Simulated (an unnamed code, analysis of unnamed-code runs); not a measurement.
# Charge state +1 of V_O-V_O (F2 centre) in Al2O3 (R-3c), part 2 of 2

Aim: the structure, spin and electronic states of V_O-V_O (F2 centre) in Al2O3 (R-3c) with charge +1. The model is a cell of 80 host atoms with 2 O taken out.

unnamed code; plane-wave PAW DFT, LDA; relaxation and single points of a defect supercell at fixed charge in a uniform background.

So far: Set-up; Relaxing the atoms, LDA.

## (3) Levels and charges at this geometry

Level of this step: plane-wave PAW DFT, LDA; single point of a charged defect supercell on the structure relaxed with LDA (unnamed code).

This run also reports how far each state near the gap is spread, and the spin density at the nuclei.

File qp1_M1.point/input.yaml:

```yaml
crystal:
  checkpoint: "../qp1_M1.relax_smeared.run"
  host: checkpoint
total_charge: 1
basis:
  ecutwfc: 420
  xc_grid: 2
hamiltonian:
  xc: lda
kpoints:
  mp_grid: { grid: [1, 1, 1] }
magnetization:
  spin_polarized: true
  initial_magnetization: 1
  spin_locking: { lock_magnetization: hard }
scf:
  occupations: { method: fermi_dirac, width: 0.01 }
  max_iter: 60
output:
  forces: true
  eigenvalues: true
  charged_corrections:
    epsilon: [3.26, 3.26, 3.22]
    static_epsilon: [9.13, 9.13, 11.02]
    defect_position: [0.451464, 0.298536, 0.875]
  eigenstates: { localisation: true }
  populations: true
  efg: {}
checkpoint:
  write: "../qp1_M1.point.run"
  compress: false
  write_wavefunctions: false
  write_every: 100000
```

Launch:

```sh
> dft run input.yaml --threads 4 --pin off --max-ram 14131MiB --backend cpu --events-out ev --progress --plain --runs-dir out
```

Numbers of over 12 decimals in the logs are rounded to 6 here.

The program printed:

```text
[...]
crystal.checkpoint: the structure is that of <dir>, a `relax` run, at its step 6: its result, under lda at a charge of 1 e; 78 atoms read, 0 with a starting moment; no density is read with it (checkpoint.read); crystal.structure_sha256 for this input is
[...]
Crystal: 78 atoms, lattice volume = 665.870 Å³
Basis set: ecut = 420 eV, 12965 PW (Γ), exchange–correlation on 144×144×144 points (8 copies of the dense FFT grid, shifted against one another)
Bands: 264, of which v1, the nominal top of the filled ones, is band 186 counted from 1 (185 counted from 0)
Symmetry: 1 space group operations
[...]
k-points: 1
[...]
Starting moments: Σ|m| = 1 μB on 78 of 78 sites
[...]
SCF iter   1: F=—  HF=-42121.225008 eV  |F-HF|=—  |Δ(HF+E_count)|=         —  Δρ=6.16e-2 (↑6.05e-2 ↓6.16e-2)  dr2=9.42e1  dr2_m=5.51e-2  M=1.000 μB ∫|m|=1.023 μB  β_m=0.30  ethr=3.10e-3  ⟨swp⟩=6.0  Hψ=2272  notcnv=0  defer=106
[...]
SCF iter  10: F=-42089.804974 eV  HF=-42089.804974 eV  |F-HF|=7.23e-9  |Δ(HF+E_count)|=   1.71e-8  Δρ=8.62e-7 (↑8.62e-7 ↓8.56e-7)  dr2=1.52e-8  dr2_m=4.96e-11  M=1.000 μB ∫|m|=1.046 μB  ethr=2.70e-11  ⟨swp⟩=17.0  Hψ=3450  notcnv=0
SCF 1 converged in 10 iterations: F = -42089.804974 eV  dr2 = 1.52e-8
[...]
SCF converged after 10 iterations
Stability checked in part: among states of this total moment the steps that led to this state did not find it unstable. No probe was made; neither looks for a lower state of another moment (fixed_total_moment; see scf.lower_state_search)
Magnetization: 1.0000 μB (186.0000 up, 185.0000 down)
Absolute magnetization: 1.0505 μB (∫|ρ↑−ρ↓|, with the PAW one-centre terms)
[...]
Per-site moments (μB) at R_I (Å): [(-3.424468640541118e-5, 0.760073), (0.013874, 0.754343), (-3.439510237446409e-5, 0.760054), [... 75 left out ...]
Free energy (F): -42089.804974 eV
[...]
Internal energy: -42089.804974 eV  (E = F + TS)
E sigma→0 (E₀):  -42089.804974 eV
Fermi energy:    10.753999 (↑ 11.990034, ↓ 10.190494) eV
[...]
--- Forces (eV/Å), atoms counted from 1 ---
  atom   1  Al     0.00143335     0.00170004    -0.00131817
  atom   2  Al     0.00325702     0.00911173     0.00232723
  [... 7 atoms left out ...]
  atom  10  Al     0.00565705    -0.00026681    -0.00668813
  [... 1 atom left out ...]
  atom  12  Al     0.00452732    -0.00437483     0.00717713
  [... 3 atoms left out ...]
  atom  16  O     -0.00193237     0.00011843    -0.00087546
  atom  17  O      0.00034797    -0.00090021    -0.00076988
  [... 19 atoms left out ...]
  atom  37  O     -0.00084452     0.00008420    -0.00064351
  atom  38  O      0.00233051     0.00114378    -0.00192094
  [... 4 atoms left out ...]
  atom  43  Al    -0.00761995    -0.00007095    -0.00483163
  [... 7 atoms left out ...]
  atom  51  Al    -0.00322769    -0.00156144     0.00293730
  [... 4 atoms left out ...]
  atom  56  O      0.00265331     0.00333229     0.00358653
  [... 1 atom left out ...]
  atom  58  O      0.00286528     0.00169527    -0.00051958
  [... 20 atoms left out ...]
  max |Σ_I F_I| component: 6.50e-6 eV/Å
--- PAW observables at the nuclei: V_zz in 10²¹ V/m², potentials from the cell's mean, atoms counted from 1 ---
  [... 18 lines on atoms farther from the defect left out ...]
  atom  10  Al V_zz =    -0.906185   η = 0.3011   by run symmetry: allowed
            electrostatic potential = -1232.082062 V   contact ρ = 9980.051081 e/Å³   contact ρ_s (e/Å³): all electrons -0.155859, valence -0.138987
  [... 2 lines on atoms farther from the defect left out ...]
  atom  12  Al V_zz =    -0.905965   η = 0.2979   by run symmetry: allowed
[...]
atom  16  O  V_zz =    -4.297987   η = 0.8337   by run symmetry: allowed
[...]
atom  17  O  V_zz =    -4.139501   η = 0.6749   by run symmetry: allowed
[...]
atom  37  O  V_zz =    -4.296508   η = 0.8351   by run symmetry: allowed
[...]
atom  38  O  V_zz =    -3.717157   η = 0.0751   by run symmetry: allowed
[...]
atom  43  Al V_zz =    +2.094105   η = 0.3040   by run symmetry: allowed
[...]
atom  51  Al V_zz =    +2.087533   η = 0.3047   by run symmetry: allowed
[...]
atom  56  O  V_zz =    -4.142391   η = 0.6736   by run symmetry: allowed
[...]
atom  58  O  V_zz =    -3.776794   η = 0.2859   by run symmetry: allowed
[...]
F Makov-Payne    = n/a  (the rows are of the electrons' constant alone; dft place-levels tells what screens the charge)
[...]
--- Band table (eV) ---
[...]
--- Löwdin populations: 78 sites ---
  site symbol       q [e]    m [muB]
     0     Al      1.7328     0.0006
     1     Al      1.8498     0.1346
  [... 7 atoms left out ...]
     9     Al      1.9850     0.0820
  [... 1 atom left out ...]
    11     Al      1.9850     0.0820
  [... 3 atoms left out ...]
    15      O      6.7664     0.0199
    16      O      6.7720     0.0054
  [... 19 atoms left out ...]
    36      O      6.7665     0.0198
    37      O      6.7718     0.0048
  [... 4 atoms left out ...]
    42     Al      1.8778     0.1304
  [... 7 atoms left out ...]
    50     Al      1.8784     0.1298
  [... 4 atoms left out ...]
    55      O      6.7720     0.0055
  [... 1 atom left out ...]
    57      O      6.7701     0.0041
  [... 20 atoms left out ...]
  spilling = 0.008282 (of n_electrons = 371.000000)
```

Elapsed: 21 s, on 4 threads of Arm Neoverse V1, shared host; peak memory 1.3 GiB; 80 s of CPU time.

In the SCF lines HF is the Harris–Foulkes energy and dr2 the Hartree energy of the density residual, in eV; the loop may stop once dr2 is under the threshold and the program's other checks hold. Hψ counts applications of the Hamiltonian.

States next to the filling edge at the first k-point, on the run's own zero (eigenstates.tsv). The participation number counts the atoms that a state is spread over, of 78; bands count from 0.

| spin | band | energy (eV) | occupation | participation | largest share on | share |
| --- | --- | --- | --- | --- | --- | --- |
| down | 179 | 7.167 | 1.00 | 28.1 | O27 | 0.08 |
| down | 180 | 7.171 | 1.00 | 28.8 | O34 | 0.08 |
| down | 181 | 7.338 | 1.00 | 43.4 | O28 | 0.04 |
| down | 182 | 7.345 | 1.00 | 44.7 | O78 | 0.03 |
| down | 183 | 7.377 | 1.00 | 42.3 | O39 | 0.04 |
| down | 184 | 9.352 | 1.00 | 11.5 | Al10 | 0.16 |
| down | 185 | 11.029 | 0.00 | 13.4 | Al2 | 0.12 |
| down | 186 | 13.725 | 0.00 | 23.5 | Al2 | 0.10 |
| down | 187 | 14.554 | 0.00 | 35.5 | Al72 | 0.10 |
| down | 188 | 14.712 | 0.00 | 14.3 | Al10 | 0.15 |
| down | 189 | 14.746 | 0.00 | 14.1 | Al43 | 0.16 |
| up | 180 | 7.166 | 1.00 | 27.8 | O44 | 0.08 |
| up | 181 | 7.332 | 1.00 | 43.0 | O28 | 0.04 |
| up | 182 | 7.339 | 1.00 | 44.4 | O78 | 0.03 |
| up | 183 | 7.372 | 1.00 | 41.6 | O39 | 0.05 |
| up | 184 | 9.023 | 1.00 | 12.5 | Al10 | 0.15 |
| up | 185 | 10.479 | 1.00 | 13.5 | Al2 | 0.12 |
| up | 186 | 13.501 | 0.00 | 16.0 | Al2 | 0.13 |
| up | 187 | 14.378 | 0.00 | 33.7 | Al72 | 0.07 |
| up | 188 | 14.463 | 0.00 | 14.2 | Al10 | 0.14 |
| up | 189 | 14.507 | 0.00 | 25.1 | Al43 | 0.11 |
| up | 190 | 15.443 | 0.00 | 20.3 | Al43 | 0.11 |

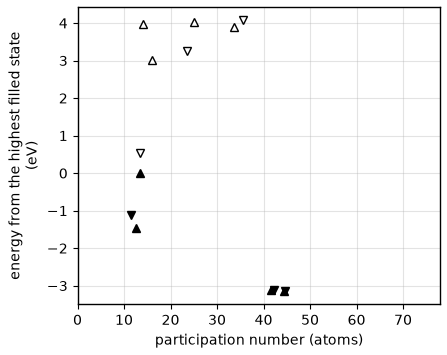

States next to the filling edge at the first k-point: energy against spread. Filled marks are occupied, open marks empty; triangles up and down are the spins.

Under LDA at the zone centre alone, the highest filled state is spin up, spread over 14 of 78 atoms, and the lowest empty one, 0.55 eV above it, is spin down, spread over 13 of 78 atoms.

Valence electrons by atom (Löwdin), nearest atoms first, with the excess over far atoms of the same element, which can also hold differences between inequivalent host sites (the log counts sites from 0):

| atom | distance from the centre (Å) | electrons | excess |
| --- | --- | --- | --- |
| Al10 | 1.54 | 1.985 | 0.251 |
| Al12 | 1.54 | 1.985 | 0.251 |
| O38 | 2.15 | 6.772 | 0.001 |
| Al43 | 2.29 | 1.878 | 0.144 |
| Al51 | 2.30 | 1.878 | 0.145 |
| O56 | 2.32 | 6.772 | 0.001 |
| O17 | 2.32 | 6.772 | 0.001 |
| O58 | 2.55 | 6.770 | -0.001 |

The atoms' spheres hold 0.24 of the 1 μB, none over 0.02 μB.

Isotropic hyperfine couplings from the contact spin densities (Fermi contact term with core polarisation, no dipolar part), the largest:

```
atom  isotope  distance from the centre (Å)  contact spin density (e/Å³)  A (MHz)
Al43     27Al                          2.29                        0.790    136.4
Al51     27Al                          2.30                        0.789    136.3
Al72     27Al                          3.03                        0.664    114.6
 Al2     27Al                          3.02                        0.663    114.6
Al12     27Al                          1.54                       -0.156    -27.0
Al10     27Al                          1.54                       -0.156    -26.9
 O16      17O                          2.98                        0.136    -12.2
 O37      17O                          2.98                        0.135    -12.1
Al31     27Al                          3.49                       0.0519      9.0
Al23     27Al                          3.48                       0.0514      8.9
```

From the caveats of place-levels on the LDA run of this state at the zone centre alone, each cut to its opening words:

- charge +1 (1 μB): it parts from the run at its places by a charge that spreads by about 1.9 Å along one vector (1.4 Å or more is wide), by its potential at epsilon [3.26, 3.26, [...]
- charge +1 (1 μB): its only k-point is the zone centre, where a defect's energies can be off by tenths of an eV or more

## (4) Summary of results

```
charge                                                                 : +1
total moment                                                           : 1.00 μB, locked in the input
energy gained in the first finished relaxation of this state as set up : 2.21 eV, from the randomly displaced start
largest displacement from the ideal sites                              : 0.08 Å
atoms nearest to the centre                                            : Al 1.54, Al 1.54, O 2.15, Al 2.29, Al 2.30, O 2.32, O 2.32 Å
correction by place-levels, image charge and alignment (LDA)           : -0.04 eV
highest filled state at the first k-point                              : spin up, spread over 14 of 78 atoms
lowest empty state at the first k-point                                : 0.55 eV above it, spin down, spread over 13 of 78 atoms
largest contact hyperfine coupling                                     : 136 MHz (27Al, Al43)
```

At charge +1 the cell relaxes by 2.21 eV from its start (a figure that depends in part on that start) in its first finished relaxation; after the last one (LDA) atoms stand up to 0.08 Å from the ideal sites; at the first k-point the highest filled state is spread over 14 of 78 atoms and the lowest empty one lies 0.55 eV above it. place-levels (LDA) holds charge +1 at 1 μB, and puts (+2/+1) at 2.70 eV and (+1/0) at 3.05 eV above the valence top, with a gap of 6.42 eV. The energy fell by 2.211 eV from the randomly displaced start; against the sites as typed, Al2 ends farthest off, by 0.08 Å, once the mean shift is taken out. Against a neutral run at the same places, place-levels reads the difference in charge as wide (1.94 Å where it is widest against the cell, wide from 1.35 Å); the carrier so read can be that of either run. What this leaves open: sampling at the zone centre alone can move energies of charged and open-shell states by tenths of an eV or more in cells of this size; LDA makes the gap too small and tends to spread out bound carriers.

[Logs are printed without paths, hosts, clocks, repeated set-up lines and the standing remarks that a program may print on its own settings, such as how far it seeks lower states.]

[Hosts, paths, dates, database ids (printed as entryN), source tags and the programs' standing remarks are cut or masked in the printed files.]

[A defect's name tells the site on which it was built; relaxed atoms can leave that site.]

[For some hosts the program warned that the k-mesh of the response run may be too coarse for force constants and the static dielectric constant; such warnings are not shown here.]
